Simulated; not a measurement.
# What AlAu (Pm-3m) distorts into, part 2 of 3

Aim: this structure of AlAu (Pm-3m) is to be tested for unstable modes, and one is followed downhill.

DFT LDA, scalar-relativistic, plane waves, norm-conserving pseudopotentials.

So far, highest frequency on the path or at a solved wavevector (cm⁻¹): step 2 (phonons on a q mesh) 287. Also lowest frequency on the path (cm⁻¹): step 2 -46.7.

### Step 5. Energy along the mode, all amplitudes (two of the runs are shown above)

An imaginary frequency means negative curvature, so the energy should fall and then rise again as anharmonic terms take over.

This step gave:

```yaml
depth_at_the_lowest_point_sampled: 3.001 meV/atom
largest_atomic_shift_at_that_point: 0.14 Å
```

Table of energy from the parent by largest atomic shift:

| largest atomic shift (Å) | energy from the parent (meV/atom) |
| --- | --- |
| 0.0000 | 0 |
| 0.0400 | -0.679 |
| 0.0800 | -2.26 |
| 0.1400 | -3.00 |
| 0.2200 | 13.2 |

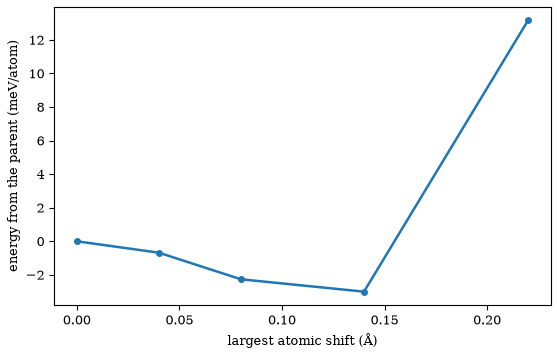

Energy from the parent against largest atomic shift.

Displacement at unit largest shift by atom:

| atom | x (Å) | y (Å) | z (Å) | size |
| --- | --- | --- | --- | --- |
| Al1 | 0.00 | 0.00 | -1.00 | 1.00 |
| Al2 | 0.00 | 0.00 | 1.00 | 1.00 |
| Au3 | 0.00 | 1.00 | 0.00 | 1.00 |
| Au4 | 0.00 | -1.00 | 0.00 | 1.00 |

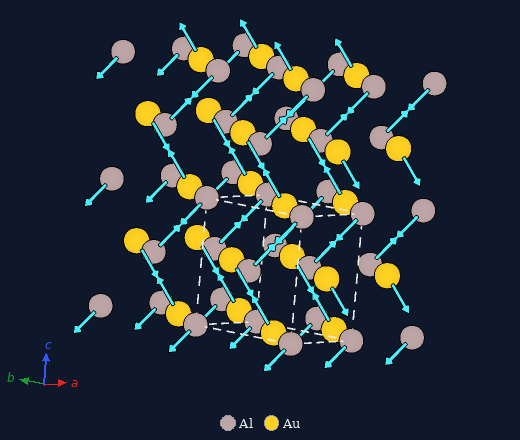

Displacement at unit largest shift as arrows, the longest 1 Å. 2×2×2 cells are drawn. Some periodic images of atoms are drawn too.

The lowest of the steps tried is at 0.14 Å, 3.00 meV/atom below the parent; the bottom of the well need not coincide with a step.

### Step 6. Relaxing from the distorted cell

Starting from the lowest point found, all atoms and the cell are let go, so that strain and other modes of the same symmetry can join in.

Input file input.yaml:

```yaml
crystal:
  lattice:
    - [-3.1472634365, 0.0, 0.0]
    - [0.0, -3.1472634365, -3.1472634365]
    - [0.0, -3.1472634365, 3.1472634365]
  atoms:
    - { symbol: Al, position: [0.0, 1.0222415446, -0.0222415446] }
    - { symbol: Al, position: [0.0, 0.4777584554, 0.5222415446] }
    - { symbol: Au, position: [0.5, -0.0222004987, 0.4777995013] }
    - { symbol: Au, position: [0.5, 0.5222004987, 0.0222004987] }
kpoints:
  mp_grid: { grid: [12, 10, 10] }
hamiltonian:
  xc: lda
  pseudopotentials: { kind: nc }
scf:
  occupations: { method: methfessel_paxton, width: 0.15 }
output:
  forces: true
  stress: true
  eigenvalues: true
relax:
  adjacent_minimum: "off"
  f_tol: 0.002
  max_steps: 120
  cell: { stress_tol: 0.03 }
```

Run with:

```sh
dft run input.yaml --threads 4 --pin off --max-ram 7168MiB --backend cpu --events-out ev --progress --plain --runs-dir out
```

Numbers of over 12 decimals in the logs are rounded to 6 here.

The program printed:

```text
[...]
Crystal: 4 atoms, lattice volume = 62.349 Å³
Basis set: ecut = 1034.032677 eV, 4733 PW (Γ)
Bands: 27, of which v1, the nominal top of the filled ones, is band 22 counted from 1 (21 counted from 0)
Symmetry: 8 space group operations
[...]
k-points: 217 of 1200
[...]
SCF iter   1: F=—  HF=-8162.916348 eV  |F-HF|=—  |Δ(HF+E_count)|=         —  Δρ=1.17e-1  dr2=1.06e1  ethr=3.10e-3  ⟨swp⟩=7.5  Hψ=29345  notcnv=0
[...]
SCF iter   7: F=-8160.158481 eV  HF=-8160.158481 eV  |F-HF|=1.95e-8  |Δ(HF+E_count)|=   3.50e-7  S|Δr|=    0.00e0  Δρ=1.10e-5  dr2=4.50e-8  ethr=2.27e-10  ⟨swp⟩=14.9  Hψ=41231  notcnv=0
SCF 1 converged in 7 iterations: F = -8160.158481 eV  dr2 = 4.50e-8
relax step   1: F+E_penalty+E_count = -8160.15848136 eV  Δ(F+E_penalty+E_count) = +0.000e0 eV  max|allowed force component| = 4.277e-2 eV/Å  Δτ_max = 0.0000 Å  P = +0.195 GPa  Ω = 62.349 Å³  (7 SCF iters, dr2 threshold 1.00e-7 eV, accepted)
Crystal: 4 atoms, lattice volume = 62.384 Å³
Basis set: ecut = 1034.032677 eV, 4657 PW (Γ)
[...]
SCF iter   5: F=-8160.180901 eV  HF=-8160.180901 eV  |F-HF|=3.92e-8  |Δ(HF+E_count)|=   2.05e-6  S|Δr|=    0.00e0  Δρ=2.77e-5  dr2=1.17e-7  ethr=9.09e-10  ⟨swp⟩=8.6  Hψ=40412  notcnv=0
SCF 2 converged in 5 iterations: F = -8160.180901 eV  dr2 = 1.17e-7
relax step   2: F+E_penalty+E_count = -8160.18090126 eV  Δ(F+E_penalty+E_count) = -2.242e-2 eV  max|allowed force component| = 8.509e-2 eV/Å  Δτ_max = 0.0047 Å  P = -0.151 GPa  Ω = 62.384 Å³  energy of the carried Pulay correction = -3.702e-6 eV  (5 SCF iters, dr2 threshold 4.00e-7 eV, accepted)
Crystal: 4 atoms, lattice volume = 62.119 Å³
Basis set: ecut = 1034.032677 eV, 4671 PW (Γ)
[...]
SCF iter   7: F=-8160.187017 eV  HF=-8160.187018 eV  |F-HF|=3.17e-7  |Δ(HF+E_count)|=   6.10e-7  S|Δr|=    0.00e0  Δρ=3.73e-5  dr2=3.68e-7  ethr=9.09e-10  ⟨swp⟩=9.9  Hψ=37447  notcnv=0
SCF 3 converged in 7 iterations: F = -8160.187017 eV  dr2 = 3.68e-7
relax step   3: F+E_penalty+E_count = -8160.18701745 eV  Δ(F+E_penalty+E_count) = -6.116e-3 eV  max|allowed force component| = 2.218e-2 eV/Å  Δτ_max = 0.0343 Å  P = +0.361 GPa  Ω = 62.119 Å³  energy of the carried Pulay correction = +2.465e-5 eV  (7 SCF iters, dr2 threshold 4.00e-7 eV, accepted)
[... from here on, the SCF cycles and remarks between the steps are left out ...]
relax step   4: F+E_penalty+E_count = -8160.19416001 eV  Δ(F+E_penalty+E_count) = -7.143e-3 eV  max|allowed force component| = 6.071e-2 eV/Å  Δτ_max = 0.0076 Å  P = -0.184 GPa  Ω = 62.376 Å³  energy of the carried Pulay correction = -2.885e-6 eV  (5 SCF iters, dr2 threshold 4.00e-7 eV, accepted)
relax step   5: F+E_penalty+E_count = -8160.21288361 eV  Δ(F+E_penalty+E_count) = -1.872e-2 eV  max|allowed force component| = 1.432e-1 eV/Å  Δτ_max = 0.0202 Å  P = +0.939 GPa  Ω = 62.028 Å³  energy of the carried Pulay correction = +3.446e-5 eV  (6 SCF iters, dr2 threshold 4.00e-7 eV, accepted)
relax step   6: F+E_penalty+E_count = -8160.21910965 eV  Δ(F+E_penalty+E_count) = -6.226e-3 eV  max|allowed force component| = 4.997e-2 eV/Å  Δτ_max = 0.0364 Å  P = -0.230 GPa  Ω = 62.493 Å³  energy of the carried Pulay correction = -1.539e-5 eV  (8 SCF iters, dr2 threshold 4.00e-7 eV, accepted)
relax step   7: F+E_penalty+E_count = -8160.21974836 eV  Δ(F+E_penalty+E_count) = -6.387e-4 eV  max|allowed force component| = 4.814e-3 eV/Å  Δτ_max = 0.0067 Å  P = -0.209 GPa  Ω = 62.512 Å³  energy of the carried Pulay correction = -1.741e-5 eV  (5 SCF iters, dr2 threshold 4.00e-7 eV, accepted)
relax step   8: F+E_penalty+E_count = -8160.21981840 eV  Δ(F+E_penalty+E_count) = -7.004e-5 eV  max|allowed force component| = 7.870e-4 eV/Å  Δτ_max = 0.0010 Å  P = +0.222 GPa  Ω = 62.305 Å³  energy of the carried Pulay correction = +4.735e-6 eV  (5 SCF iters, dr2 threshold 2.43e-7 eV, accepted)
relax step   9: F+E_penalty+E_count = -8160.21989128 eV  Δ(F+E_penalty+E_count) = -7.288e-5 eV  max|allowed force component| = 1.337e-3 eV/Å  Δτ_max = 0.0004 Å  P = -0.006 GPa  Ω = 62.411 Å³  energy of the carried Pulay correction = -6.593e-6 eV  (4 SCF iters, dr2 threshold 1.69e-7 eV, accepted)
relax step  10: F+E_penalty+E_count = -8160.21989158 eV  Δ(F+E_penalty+E_count) = -2.992e-7 eV  max|allowed force component| = 8.771e-4 eV/Å  Δτ_max = 0.0005 Å  P = -0.019 GPa  Ω = 62.415 Å³  energy of the carried Pulay correction = -7.032e-6 eV  (5 SCF iters, dr2 threshold 2.46e-9 eV, accepted)
relax step  11: F+E_penalty+E_count = -8160.21989510 eV  Δ(F+E_penalty+E_count) = -3.521e-6 eV  max|allowed force component| = 4.155e-5 eV/Å  Δτ_max = 0.0002 Å  P = -0.000 GPa  Ω = 62.407 Å³  energy of the carried Pulay correction = -6.233e-6 eV  (4 SCF iters, dr2 threshold 5.00e-9 eV, accepted)
relax step  12: F+E_penalty+E_count = -8160.22154510 eV  Δ(F+E_penalty+E_count) = -1.650e-3 eV  max|allowed force component| = 3.318e-5 eV/Å  Δτ_max = 0.0000 Å  P = +0.077 GPa  Ω = 62.407 Å³  stress off target by 1.51e-1 GPa  SCF on the basis re-selected at this cell (its energy is not comparable with the rows above)  (5 SCF iters)
relax step  13: F+E_penalty+E_count = -8160.22159691 eV  Δ(F+E_penalty+E_count) = -5.181e-5 eV  max|allowed force component| = 3.403e-4 eV/Å  Δτ_max = 0.0003 Å  P = +0.007 GPa  Ω = 62.449 Å³  energy of the carried Pulay correction = -4.369e-6 eV  (4 SCF iters, dr2 threshold 5.70e-8 eV, accepted)
[...]
SCF iter   5: F=-8160.221602 eV  HF=-8160.221602 eV  |F-HF|=1.00e-11  |Δ(HF+E_count)|=  1.24e-10  S|Δr|=    0.00e0  Δρ=1.66e-7  dr2=1.17e-11  ethr=1.00e-12  ⟨swp⟩=10.5  Hψ=45825  notcnv=0
SCF 14 converged in 5 iterations: F = -8160.221602 eV  dr2 = 1.17e-11
relax step  14: F+E_penalty+E_count = -8160.22160152 eV  Δ(F+E_penalty+E_count) = -4.619e-6 eV  max|allowed force component| = 3.530e-4 eV/Å  Δτ_max = 0.0000 Å  P = +0.007 GPa  Ω = 62.449 Å³  stress off target by 2.17e-2 GPa  SCF on the basis re-selected at this cell (its energy is not comparable with the rows above)  (5 SCF iters)
[...]
SCF converged after 5 iterations
[...]
Free energy (F): -8160.221602 eV
[...]
Internal energy: -8160.221854 eV  (E = F + TS)
E sigma→0 (E₀):  -8160.221665 eV
Entropy (-TS):   0.000252 eV (0.063 meV/atom)
Fermi energy:    16.410200 eV
Step filling:    the computed levels leave a gap of 0.0037 eV = 0.0 smearing widths at the electron count; against every level under it full and every level over it empty, smearing changes F+E_penalty+E_count by +0.012 meV and its σ→0 estimate by -0.051 meV
[...]
--- Forces (eV/Å), atoms counted from 1 ---
  atom   1  Al     0.00000000     0.00000000    -0.00011251
  atom   2  Al     0.00000000     0.00000000     0.00011251
  atom   3  Au     0.00000000    -0.00035296     0.00000000
  atom   4  Au     0.00000000     0.00035296     0.00000000
  max |Σ_I F_I| component: 1.36e-20 eV/Å
--- Stress (GPa, compression-positive) ---
       -0.004877       0.000000       0.000000
        0.000000       0.004395       0.000000
        0.000000       0.000000       0.021750
  P = ⅓ Tr σ = 0.0071 GPa (0.071 kbar)
--- Band table (eV; the first three rows and the last of 217) ---
  k-point 0: bands = [... 18 lower, 11.8664, 12.0466, 12.4549, 13.8555, 16.4091, 17.6626, 18.6817, 21.5002, ... 1 higher]
  k-point 1: bands = [... 18 lower, 11.8130, 11.8188, 12.6531, 14.3157, 16.6376, 17.4332, 18.3947, 21.9949, ... 1 higher]
  k-point 2: bands = [... 18 lower, 11.6601, 11.7856, 13.1961, 14.8299, 16.8960, 17.4391, 17.8501, 22.7749, ... 1 higher]
  k-point 216: bands = [... 18 lower, 12.6485, 12.9933, 13.0752, 13.4640, 16.0683, 16.2355, 17.5185, 17.6190, ... 1 higher]
--- Relaxed structure (12 steps of the walk, 12 accepted, 2 SCFs on fresh bases) ---
  F+E_penalty+E_count = -8160.22160152 eV   max|allowed force component| = 3.530e-4 eV/Å   (the final SCF, on the basis selected at the relaxed cell)
  cell:  # Å, volume = 62.4491 Å³
    - [-2.853136, 0.0, 0.0]
    - [0.0, -3.267311, -3.349525]
    - [0.0, -3.267311, 3.349525]
  atoms:
    - { symbol: Al, position: [0.0, 1.025533, -0.025533] }
    - { symbol: Al, position: [0.0, 0.474467, 0.525533] }
    - { symbol: Au, position: [0.5, -0.024094, 0.475906] }
    - { symbol: Au, position: [0.5, 0.524094, 0.024094] }
```

It took 4.8 min on 4 threads of Arm Neoverse V1, shared host; peak memory 1.1 GiB.

Step by step:

| step | energy less that of the first step (eV) | largest force component (eV/Å) | pressure (GPa) | volume (Å³) |
| --- | --- | --- | --- | --- |
| 1 | 0.0000 | 0.0428 | 0.20 | 62.35 |
| 2 | -0.0224 | 0.0851 | -0.15 | 62.38 |
| 3 | -0.0285 | 0.0222 | 0.36 | 62.12 |
| 4 | -0.0357 | 0.0607 | -0.18 | 62.38 |
| 5 | -0.0544 | 0.1432 | 0.94 | 62.03 |
| 6 | -0.0606 | 0.0500 | -0.23 | 62.49 |
| 7 | -0.0613 | 0.0048 | -0.21 | 62.51 |
| 8 | -0.0613 | 0.0008 | 0.22 | 62.30 |
| 9 | -0.0614 | 0.0013 | -0.01 | 62.41 |
| 10 | -0.0614 | 0.0009 | -0.02 | 62.41 |
| 11 | -0.0614 | 0.0000 | 0.00 | 62.41 |
| 12* | -0.0631 | 0.0000 | 0.08 | 62.41 |
| 13 | -0.0631 | 0.0003 | 0.01 | 62.45 |
| 14* | -0.0631 | 0.0004 | 0.01 | 62.45 |

Relaxation steps marked * repeat the geometry before them on a plane-wave basis chosen anew for their cell, so energy and pressure can jump there.

The run keeps the 8 symmetry operations that it works with, so distortions that break them were not tested.

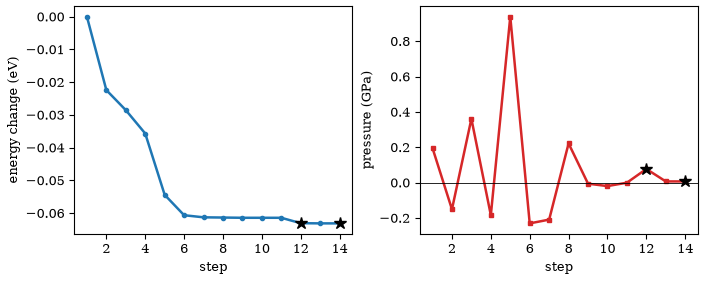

Energy and pressure along the relaxation. Stars mark steps on a basis chosen anew.

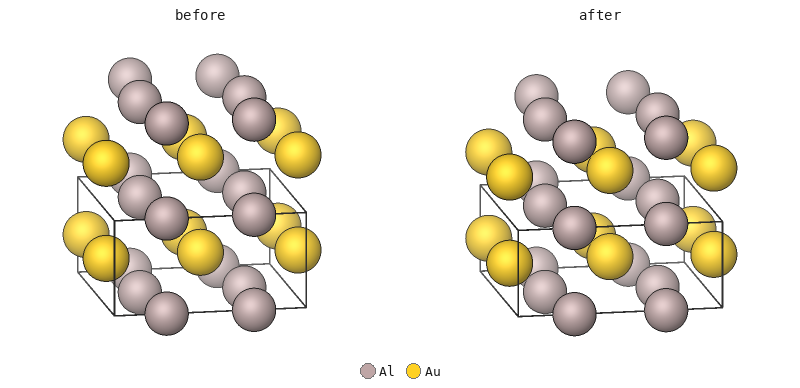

Before and after, at one scale.

| conventional cell, symmetrised | before | after | change |
| --- | --- | --- | --- |
| a (Å) | 6.295 | 6.535 | +3.8 % |
| b (Å) | 6.295 | 6.699 | +6.4 % |
| c (Å) | 3.147 | 2.853 | -9.3 % |
| volume (Å³/atom) | 15.59 | 15.61 | +0.2 % |

The atoms that moved most (Å, as changes of fractional coordinates times the final cell):

| atom | dx | dy | dz | length |
| --- | --- | --- | --- | --- |
| Al1 | 0.000 | 0.000 | -0.022 | 0.022 |
| Al2 | 0.000 | 0.000 | 0.022 | 0.022 |
| Au3 | 0.000 | 0.012 | 0.000 | 0.012 |
| Au4 | 0.000 | -0.012 | 0.000 | 0.012 |

Final coordinates:

```cif
data_structure
_symmetry_space_group_name_H-M 'P 1'
_symmetry_Int_Tables_number 1
_cell_length_a 2.8531
_cell_length_b 4.6792
_cell_length_c 4.6792
_cell_angle_alpha 91.424
_cell_angle_beta 90.000
_cell_angle_gamma 90.000
_cell_volume 62.45
loop_
_atom_site_label
_atom_site_type_symbol
_atom_site_fract_x
_atom_site_fract_y
_atom_site_fract_z
_atom_site_occupancy
Al1 Al 0.00000 0.02553 0.97447 1
Al2 Al 0.00000 0.47447 0.52553 1
Au3 Au 0.50000 0.97591 0.47591 1
Au4 Au 0.50000 0.52409 0.02409 1
```

Numbers from this step:

* pressure: 0.007089 GPa
* volume per atom: 15.61 Å³

The distorted start has space group Cmmm; the relaxation ends in Cmmm.

### Step 7. The new phase in its own primitive cell

The relaxed structure is symmetrised, reduced to its primitive cell and relaxed tightly, as its phonons need.

input.yaml, the sections that differ from step 6:

```yaml
crystal:
  lattice:
    - [3.2673114205, -3.3495251844, 0.0]
    - [3.2673114205, 3.3495251844, 0.0]
    - [0.0, 0.0, 2.8531364709]
  atoms:
    - { symbol: Al, position: [0.7244666776, 0.2755333224, 0.0] }
    - { symbol: Al, position: [0.2755333224, 0.7244666776, 0.0] }
    - { symbol: Au, position: [0.2259062466, 0.2259062466, 0.5] }
    - { symbol: Au, position: [0.7740937534, 0.7740937534, 0.5] }
kpoints:
  mp_grid: { grid: [8, 8, 14] }
relax:
  adjacent_minimum: "off"
  f_tol: 0.001
  max_steps: 60
  cell: { stress_tol: 0.01 }
# hamiltonian, scf, output: as in step 6
```

The program printed:

```text
[...]
Crystal: 4 atoms, lattice volume = 62.449 Å³
Basis set: ecut = 1034.032677 eV, 4751 PW (Γ)
Bands: 27, of which v1, the nominal top of the filled ones, is band 22 counted from 1 (21 counted from 0)
Symmetry: 8 space group operations
[...]
k-points: 168 of 896
[...]
cell:  # Å, volume = 62.7402 Å³
    - [3.262397, -3.441700, -1.2542116847573687e-18]
    - [3.262397, 3.441700, 1.254211684757393e-18]
    - [0, 1.0683416015727669e-18, 2.793867]
  atoms:
    - { symbol: Al, position: [0.726512, 0.273488, -2.6656787429612044e-19] }
    - { symbol: Al, position: [0.273488, 0.726512, 2.6656787429612054e-19] }
    - { symbol: Au, position: [0.228153, 0.228153, 0.5] }
    - { symbol: Au, position: [0.771847, 0.771847, 0.5] }
[key lines of the parts left out:]
SCF converged after 7 iterations
Free energy (F): -8160.219660 eV
Fermi energy:    16.279710 eV
P = ⅓ Tr σ = -0.0001 GPa (-0.001 kbar)
```

Run time: 4.2 min. Hardware: 4 threads; peak memory 0.95 GiB.

Step by step:

| step | energy less that of the first step (eV) | largest force component (eV/Å) | pressure (GPa) | volume (Å³) |
| --- | --- | --- | --- | --- |
| 1 | 0.0000 | 0.0112 | 0.11 | 62.45 |
| 2 | -0.0015 | 0.0162 | -0.03 | 62.55 |
| 3 | 0.0176 | 0.0481 | 0.82 | 62.71 |
| 4 | -0.0046 | 0.0291 | -0.34 | 62.78 |
| 5 | -0.0021 | 0.0516 | 0.79 | 62.57 |
| 6 | 0.0092 | 0.2742 | 2.16 | 61.73 |
| 7 | -0.0077 | 0.0002 | -0.06 | 62.69 |
| 8 | -0.0089 | 0.0065 | -0.44 | 62.94 |
| 9 | -0.0094 | 0.0050 | -0.08 | 62.77 |
| 10 | -0.0094 | 0.0012 | 0.01 | 62.73 |
| 11 | -0.0094 | 0.0007 | 0.00 | 62.74 |
| 12* | -0.0096 | 0.0007 | 0.01 | 62.74 |
| 13 | -0.0096 | 0.0001 | 0.00 | 62.74 |
| 14* | -0.0096 | 0.0001 | 0.00 | 62.74 |

Relaxation steps marked * repeat the geometry before them on a plane-wave basis chosen anew for their cell, so energy and pressure can jump there. Relaxation steps 3, 5, 6 were tried and not accepted.

Forces are held to the 8 operations that the run works with; a distortion that breaks them can't arise in this run.

| conventional cell, symmetrised | before | after | change |
| --- | --- | --- | --- |
| a (Å) | 6.535 | 6.525 | -0.2 % |
| b (Å) | 6.699 | 6.883 | +2.8 % |
| c (Å) | 2.853 | 2.794 | -2.1 % |
| volume (Å³/atom) | 15.61 | 15.69 | +0.5 % |

The atoms that moved most (Å, as changes of fractional coordinates times the final cell):

| atom | dx | dy | dz | length |
| --- | --- | --- | --- | --- |
| Au4 | -0.015 | 0.000 | 0.000 | 0.015 |
| Au3 | 0.015 | 0.000 | 0.000 | 0.015 |
| Al2 | 0.000 | 0.014 | 0.000 | 0.014 |
| Al1 | 0.000 | -0.014 | 0.000 | 0.014 |

The relaxed structure:

```cif
data_structure
_symmetry_space_group_name_H-M 'P 1'
_symmetry_Int_Tables_number 1
_cell_length_a 4.7422
_cell_length_b 4.7422
_cell_length_c 2.7939
_cell_angle_alpha 90.000
_cell_angle_beta 90.000
_cell_angle_gamma 93.064
_cell_volume 62.74
loop_
_atom_site_label
_atom_site_type_symbol
_atom_site_fract_x
_atom_site_fract_y
_atom_site_fract_z
_atom_site_occupancy
Al1 Al 0.72651 0.27349 0.00000 1
Al2 Al 0.27349 0.72651 0.00000 1
Au3 Au 0.22815 0.22815 0.50000 1
Au4 Au 0.77185 0.77185 0.50000 1
```

This step gave:

- pressure: -5.03e-5 GPa
- volume per atom: 15.69 Å³

The largest force component left is 0.059 meV/Å and the pressure is 0.000 GPa, within the tolerances set. The cell now holds 15.69 Å³/atom.

(Continued in part 3 of 3.)

[Logs are printed without paths, hosts, clocks, repeated set-up lines and the standing remarks that a program may print on its own settings, such as how far it seeks lower states.]

[Hosts, paths, dates, database ids (printed as entryN), source tags and the programs' standing remarks are cut or masked in the printed files.]
